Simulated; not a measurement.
# Band structure of GdPd₃ by spin

GdPd₃, cubic, space group Pm3̄m (No. 221); a = 4.080 Å. Computed with LDA+U (a plane-wave cutoff of 420 eV and 8 × 8 × 8 k-points). The cell of 4 atoms carries a moment of 7.02 μB. Zero is the Fermi level, the same for both spins.

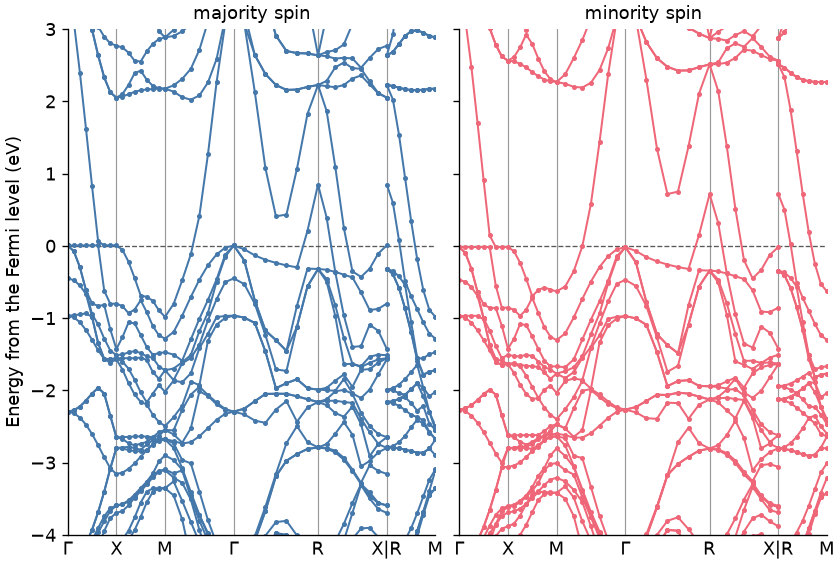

Two majority bands cross the Fermi level. Two minority bands cross the Fermi level. The bands are those of this one magnetic state; whether another order of the moments lies lower isn't tested here. The run leaves out spin–orbit coupling, which splits some of these bands by up to a few tenths of an eV.

The run (SCF, states at listed k-points, bands and DOS, LDA+U, spin-polarised, GdPd3, 4 atoms, k-mesh 8×8×8, cutoff 420 eV, dense mesh 12×12×12) took 14 s on 4 threads of Arm Neoverse V2, shared host.
